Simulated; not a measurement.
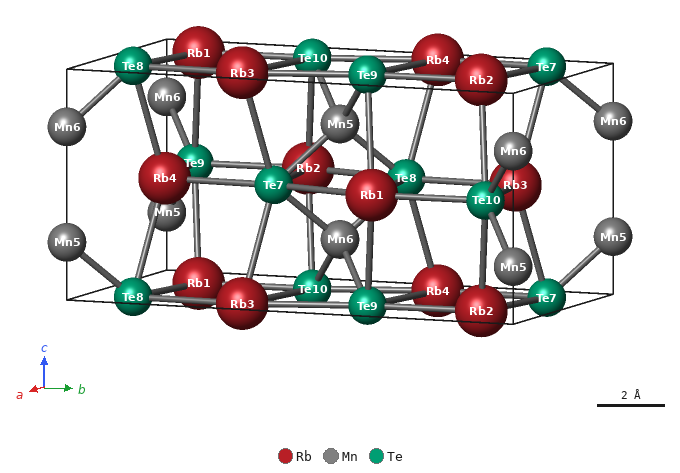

**Figure 1.** The structure as given in the input (ball-and-stick view of the cell 2 times as large as that of the calculation, set on its symmetry axes, seen slightly off an axis; atoms are numbered from 1 in the order of the input). An atom can appear more than once, as a periodic image.

Single-point calculation, with input and output: Rb2MnTe2 (part 1 of 2)

- system: Rb2MnTe2 (10 atoms in the cell)
- method: DFT r2SCAN, scalar-relativistic, plane waves, PAW, spin-polarised

The structure derives from an entry of the Crystallography Open Database. Figures and captions count atoms from 1; the log counts them from 0 in places.

**Input**
```yaml
crystal:
  lattice:
    - [0.0, 0.0, 6.996]
    - [7.667, 0.0, 0.0]
    - [-3.8335, 7.2855, -3.498]
  atoms:
    - { symbol: Rb, position: [0.1451, 0.4747, 0.2902] }
    - { symbol: Rb, position: [0.8549, 0.5253, 0.7098] }
    - { symbol: Rb, position: [0.3549, 0.1845, 0.7098] }
    - { symbol: Rb, position: [0.6451, 0.8155, 0.2902] }
    - { symbol: Mn, position: [0.25, 0.0, 0.0], spin: 4.0 }
    - { symbol: Mn, position: [0.75, 0.0, 0.0], spin: 4.0 }
    - { symbol: Te, position: [0.8948, 0.088, 0.7896] }
    - { symbol: Te, position: [0.1052, 0.912, 0.2104] }
    - { symbol: Te, position: [0.6052, 0.2984, 0.2104] }
    - { symbol: Te, position: [0.3948, 0.7016, 0.7896] }
magnetization:
  spin_polarized: true
basis:
  ecutwfc: 500
  fft_grid_basis: typed
kpoints:
  mp_grid: { grid: [4, 4, 4] }
hamiltonian:
  xc: r2scan
  pseudopotentials: { kind: paw }
scf:
  occupations: { method: gaussian, width: 0.05 }
output:
  forces: true
  stress: true
  eigenvalues: true
  bader: true
  write_density: true
  volumetric_format: npy
  populations: true
  elf: true
```

Hardware: 2 threads of Arm Neoverse N1, 98 GiB of memory available, shared host.

Command:
```bash
dft run input.yaml --threads 2 --pin off --max-ram 4096MiB --backend cpu --events-out ev --progress --plain --runs-dir out
```

**Log**
```
Engine: dft, aarch64-unknown-linux-gnu
Pseudopotentials: kind: paw
Pseudopotential: Rb, paw, valence charge 9, recommended cutoff 500 eV (meta_gga), Rb.paw
Pseudopotential: Mn, paw, valence charge 15, recommended cutoff 500 eV (meta_gga), Mn.paw
Pseudopotential: Te, paw, valence charge 16, recommended cutoff 500 eV (meta_gga), Te.paw
Functional definition: r2SCAN
  parameter k0 = 0.174
  parameter k1 = 0.065
  parameter a1 = 4.9479
  exchange = r2scan_x(k0 = k0, k1 = k1, a1 = a1)
  correlation = r2scan_c
Crystal: 10 atoms, lattice volume = 390.782 Å³
Basis set: ecut = 500 eV, 9931 PW (Γ), exchange–correlation on 216×240×288 points (64 copies of the dense FFT grid, shifted against one another)
Bands: 83, of which v1, the nominal top of the filled ones, is band 65 counted from 1 (64 counted from 0)
Symmetry: 8 space group operations
Space group: Ibam (ITA 72), of the structure as read, at distance tolerance 7.3e-5 Å
Magnetic group: BNS 72.539 (UNI 637), of the structure as read, at distance tolerance 7.3e-5 Å
k-points: 18 of 64
Non-local potential: Rb, projectors of the file, l = 0: 3, l = 1: 2, l = 2: 2
Non-local potential: Mn, projectors of the file, l = 0: 3, l = 1: 2, l = 2: 3, l = 3: 1
Non-local potential: Te, projectors of the file, l = 0: 2, l = 1: 2, l = 2: 2, l = 3: 2
PAW form: soft (Blöchl's): semilocal exchange-correlation on the pseudo side does not see the compensation charge
PAW frozen core: Rb, regenerated for the run's functional (the file was generated under x = pbe(κ = 0.804, μ = 0.2195149727645171), c = pbe(β = 0.06672455060314922))
PAW frozen core: Mn, regenerated for the run's functional (the file was generated under x = pbe(κ = 0.804, μ = 0.2195149727645171), c = pbe(β = 0.06672455060314922))
PAW frozen core: Te, regenerated for the run's functional (the file was generated under x = pbe(κ = 0.804, μ = 0.2195149727645171), c = pbe(β = 0.06672455060314922))
PAW one-centre angular grid: Rb, 302 points (default); XC on 160 Gauss nodes
PAW one-centre angular grid: Mn, 590 points (default); XC on 160 Gauss nodes
PAW one-centre angular grid: Te, 590 points (default); XC on 160 Gauss nodes
Initial density: superposition of atomic densities (chi_scale 0.1, normalization cell, long waves kept (reshape's long-wave potential 0.02 eV rms))
Starting moments: Σ|m| = 8 μB on 2 of 10 sites
Initial wavefunctions: pseudopotential atomic-orbital guess
Functional: x = r2scan, c = r2scan; τ floored in thin density (d = 2e-4 eV/Å³)
SCF iter   1: F=—  HF=-48909.701681 eV  |F-HF|=—  |Δ(HF+E_count)|=         —  Δρ=3.72e-2 (↑3.72e-2 ↓1.47e-2)  dr2=7.19e0  dr2_τ=3.21e-2  dr2_m=1.42e0  M=10.000 μB ∫|m|=10.005 μB  β_m=1.00  ethr=3.10e-3  ⟨swp⟩=7.3  Hψ=12064  notcnv=0  defer=96
Mixer restart at iter 1: flushing history
preconditioner: auto → Resta (q_TF=auto, 2.271 Å⁻¹)  ε∞=3.1  [insulator: Δε(μ)=0.628 eV  Ē_g=10.442 eV  σ=0.050 eV  W_gap=1.00  n_scr=68 (ndim 8)  ℏωp=15.3 eV  f_vac=0.030  D(μ)=0.00/eV (n_scr^D=0)  ε∞_Penn≈3.1]
spin=Collinear: Resta preconditioning applied to the charge; magnetization (m = ρ↑ − ρ↓) channel mixes plain (no charge-response kernel on spin).
SCF iter   2: F=—  HF=-48909.345402 eV  |F-HF|=—  |Δ(HF+E_count)|=   3.56e-1  Δρ=9.99e-3 (↑9.08e-3 ↓9.99e-3)  dr2=1.84e0  dr2_τ=1.14e-2  dr2_m=7.60e-3  M=10.000 μB ∫|m|=10.046 μB  β_m=1.00  ethr=3.10e-3  ⟨swp⟩=3.5  Hψ=5646  notcnv=0  defer=348  κ⁻¹=1.0e0(r=1)
SCF iter   3: F=—  HF=-48909.763021 eV  |F-HF|=—  |Δ(HF+E_count)|=   4.18e-1  Δρ=5.19e-3 (↑5.19e-3 ↓5.14e-3)  dr2=5.43e-1  dr2_τ=1.46e-3  dr2_m=8.21e-4  M=10.000 μB ∫|m|=10.080 μB  β_m=1.00  ethr=1.41e-3  ⟨swp⟩=3.4  Hψ=5155  notcnv=0  defer=348  κ⁻¹=7.6e-2(r=2)
SCF iter   4: F=—  HF=-48909.974849 eV  |F-HF|=—  |Δ(HF+E_count)|=   2.12e-1  Δρ=2.45e-3 (↑2.45e-3 ↓2.19e-3)  dr2=9.74e-2  dr2_τ=4.51e-4  dr2_m=1.57e-3  M=10.000 μB ∫|m|=10.090 μB  β_m=1.00  ethr=4.17e-4  ⟨swp⟩=3.4  Hψ=5779  notcnv=0  defer=348  κ⁻¹=7.9e-3(r=3)
SCF iter   5: F=—  HF=-48910.031156 eV  |F-HF|=—  |Δ(HF+E_count)|=         —  Δρ=1.18e-3 (↑1.17e-3 ↓1.18e-3)  dr2=3.03e-2  dr2_τ=1.62e-4  dr2_m=1.73e-5  M=10.000 μB ∫|m|=10.083 μB  β_m=1.00  ethr=7.49e-5  ⟨swp⟩=2.3  Hψ=5001  notcnv=0  defer=348
Mixer restart at iter 5: flushing history
SCF iter   6: F=—  HF=-48910.035718 eV  |F-HF|=—  |Δ(HF+E_count)|=   4.56e-3  Δρ=9.12e-4 (↑9.05e-4 ↓9.12e-4)  dr2=1.82e-2  dr2_τ=8.84e-5  dr2_m=8.28e-7  M=10.000 μB ∫|m|=10.082 μB  β_m=1.00  ethr=2.33e-5  ⟨swp⟩=1.0  Hψ=2988  notcnv=0  defer=348  κ⁻¹=1.0e0(r=1)
SCF iter   7: F=—  HF=-48910.044541 eV  |F-HF|=—  |Δ(HF+E_count)|=   8.82e-3  Δρ=2.01e-4 (↑1.98e-4 ↓2.01e-4)  dr2=8.36e-4  dr2_τ=5.76e-6  dr2_m=8.16e-6  M=10.000 μB ∫|m|=10.082 μB  β_m=1.00  ethr=1.40e-5  ⟨swp⟩=2.0  Hψ=5627  notcnv=0  defer=348  κ⁻¹=3.7e-3(r=2)
SCF iter   8: F=—  HF=-48910.044887 eV  |F-HF|=—  |Δ(HF+E_count)|=   3.46e-4  Δρ=1.05e-4 (↑1.05e-4 ↓1.03e-4)  dr2=2.28e-4  dr2_τ=1.20e-6  dr2_m=1.15e-6  M=10.000 μB ∫|m|=10.083 μB  β_m=1.00  ethr=6.43e-7  ⟨swp⟩=2.0  Hψ=4987  notcnv=0  defer=348  κ⁻¹=2.0e-3(r=3)
SCF iter   9: F=—  HF=-48910.045042 eV  |F-HF|=—  |Δ(HF+E_count)|=   1.56e-4  Δρ=6.24e-5 (↑6.12e-5 ↓6.24e-5)  dr2=6.46e-5  dr2_τ=4.00e-7  dr2_m=1.74e-7  M=10.000 μB ∫|m|=10.083 μB  β_m=1.00  ethr=1.75e-7  ⟨swp⟩=2.0  Hψ=5040  notcnv=0  defer=348  κ⁻¹=1.2e-3(r=4)
SCF iter  10: F=—  HF=-48910.045104 eV  |F-HF|=—  |Δ(HF+E_count)|=   6.14e-5  Δρ=3.29e-5 (↑3.19e-5 ↓3.29e-5)  dr2=1.58e-5  dr2_τ=1.29e-7  dr2_m=5.57e-8  M=10.000 μB ∫|m|=10.082 μB  β_m=1.00  ethr=4.97e-8  ⟨swp⟩=2.0  Hψ=4253  notcnv=0  defer=348  κ⁻¹=2.5e-4(r=5)
SCF iter  11: F=—  HF=-48910.045117 eV  |F-HF|=—  |Δ(HF+E_count)|=   1.32e-5  Δρ=8.57e-6 (↑8.15e-6 ↓8.57e-6)  dr2=8.15e-7  dr2_τ=9.43e-9  dr2_m=1.53e-8  M=10.000 μB ∫|m|=10.082 μB  β_m=1.00  ethr=1.22e-8  ⟨swp⟩=2.0  Hψ=5328  notcnv=0  defer=348  κ⁻¹=1.7e-5(r=6)
SCF iter  12: F=—  HF=-48910.045118 eV  |F-HF|=—  |Δ(HF+E_count)|=   7.77e-7  Δρ=5.50e-6 (↑5.50e-6 ↓5.47e-6)  dr2=3.56e-7  dr2_τ=3.77e-9  dr2_m=1.10e-9  M=10.000 μB ∫|m|=10.082 μB  β_m=1.00  ethr=6.27e-10  ⟨swp⟩=2.0  Hψ=3600  notcnv=0  defer=348  κ⁻¹=6.8e-6(r=7)
SCF iter  13: F=—  HF=-48910.045118 eV  |F-HF|=—  |Δ(HF+E_count)|=   6.84e-7  Δρ=2.85e-6 (↑2.17e-6 ↓2.85e-6)  dr2=8.98e-8  dr2_τ=6.08e-10  dr2_m=3.92e-9  M=10.000 μB ∫|m|=10.083 μB  β_m=1.00  ethr=2.74e-10  ⟨swp⟩=2.0  Hψ=5328  notcnv=0  defer=348  κ⁻¹=7.2e-7(r=8)
SCF iter  14: F=-48910.045118 eV  HF=-48910.045118 eV  |F-HF|=4.31e-9  |Δ(HF+E_count)|=   9.76e-8  Δρ=7.49e-7 (↑6.85e-7 ↓7.49e-7)  dr2=7.90e-9  dr2_τ=9.84e-11  dr2_m=2.04e-10  M=10.000 μB ∫|m|=10.082 μB  ethr=6.90e-11  ⟨swp⟩=12.6  Hψ=16272  notcnv=0
SCF 1 converged in 14 iterations: F = -48910.045118 eV  dr2 = 7.90e-9
  greatest PAW one-centre occupation: 1.005 electrons in one spin orbital (limit 2), on the Mn atom at site 5 (counted from 0), in its partial waves of l = 1
```

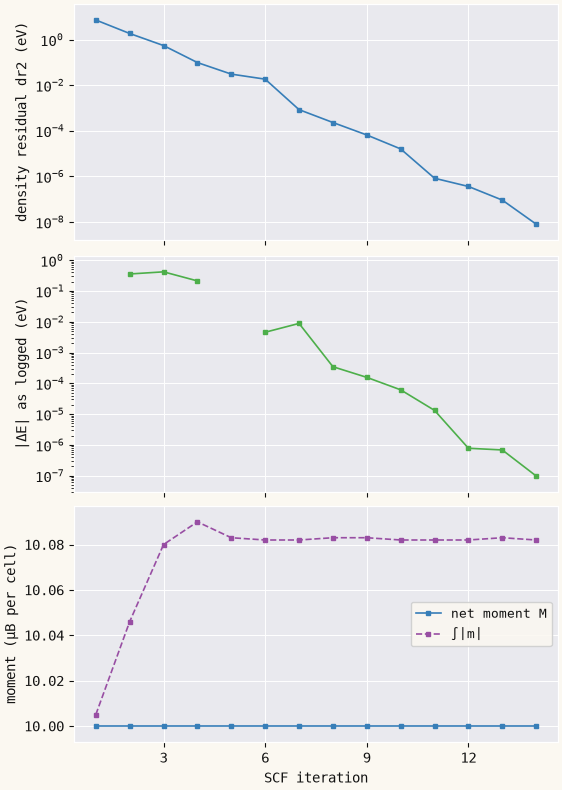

**Figure 2.** Convergence of the self-consistent field: density residual dr2, size of the energy change and magnetic moment against the SCF iteration. The residual falls at every step. The net moment stays at 10.0 μB per cell.

```
WARN: an SCF from antiferromagnetic starting moments (0.00, 0.00, 0.00, 0.00, -4.39, 4.39, 0.00, 0.00, 0.00, 0.00 Bohr magnetons, atom by atom) was not made, by what the run has read of turns of its moments that order reads lower: the deck asks for what bars it, or types moments that do (magnetization.spin_polarized, in the input reference, names some of the keys), or the run goes by scf.lower_state_search: light, the default, which as a rule tries one only behind a close that has lost an order of both signs, or on which an open d or half-filled 4f shell of a PAW file has lost a moment that was set nearer to Hund's than to what is left; or, under a Hubbard U, one that names an f shell that the input leaves bare beside given moments, or a larger moment for a shell of low spin that is given one. standard, with a start from the atoms, tries one behind each close (in a relaxation, ahead of its steps or at their end). To set out from that order, type those moments (crystal.atoms[].spin; where shells were raised to Hund's moment, beside crystal.symmetry.detect: false) under scf.lower_state_search: light. The bands of the close that named these starting moments, or of the one ahead of a search that led to it (under cold or Methfessel-Paxton smearing those of the Gaussian ahead of it) read a cost of -222.62 meV for the turn to them, carried on from a small turn (-222.62 by the pairs of d shells alone)
this state was not tested for a lower state beside it, because the mixer in use, unlike msr1, does not test its closes by its own steps (another_mixer; see scf.mixing.algorithm and scf.lower_state_search)
SCF converged after 14 iterations
Magnetization: 10.0000 μB (70.0000 up, 60.0000 down)
Absolute magnetization: 10.0919 μB (∫|ρ↑−ρ↓|, with the PAW one-centre terms)
Spin contamination: 0.0453 ħ² per cell (⟨S²⟩ above its minimum at these occupations)
Per-site moments (μB) at R_I (Å): [(0.014409739738974872, 1.5025624497169747), (0.014409739738975228, 1.5025624497169747), (0.014409739738974225, 1.5025624497169747), (0.014409739738974846, 1.5025624497169745), (4.399382882588749, 1.1373959679378665), (4.399382882588749, 1.1373959679378662), (0.042066359902346286, 1.1373959679378667), (0.042066359902346306, 1.1373959679378665), (0.04206635990234599, 1.1373959679378662), (0.042066359902346334, 1.1373959679378667)]
Free energy (F): -48910.045118 eV
Harris-Foulkes:  -48910.045118 eV  (|F-HF|=4.31e-9)
Internal energy: -48910.045118 eV  (E = F + TS)
E sigma→0 (E₀):  -48910.045118 eV
Fermi energy:    6.077737 eV
--- Per-component energies (eV) ---
  E_band       = -2350.789480
  E_kinetic    = 2094.307707
  E_local      = -16527.828534  (includes V_loc(G=0)·N_el)
  E_nonlocal   = -41.806516
  E_hartree    = 7892.211627
  E_xc         = -1175.943710
  E_vxc        = -1368.005131  (∫ρ·V_xc dr)
  E_paw        = -31923.781723  (= ΣΔE_a)
  E_vpaw       = -2373.762752  (= ΣTr[D̂ρ^β])
  E_aug_tail   = -0.000166  (compensation charges beyond the density's cutoff)
  E_vtau       = 81.884224  (kinetic-family band-sum trace: ∫τ·v_τ [+ j·A + Jᵃ·Aᵃ] dr)
  E_ewald      = -9227.189429
  E_core_change = -0.014374  (= ΣΔE_core)
  E_smearing   = -0.000000  (= −TS)
  E_closure    = 0.000000  (closes the sum)
  Σ components = -48910.045118   (vs F -48910.045118, Δ=0.00e0)
```

Run time: the run behind this (10 atoms in its input) took 5.7 min of wall time on 2 threads of Arm Neoverse N1. The machine was shared, so the time is rough. The program was a development build.
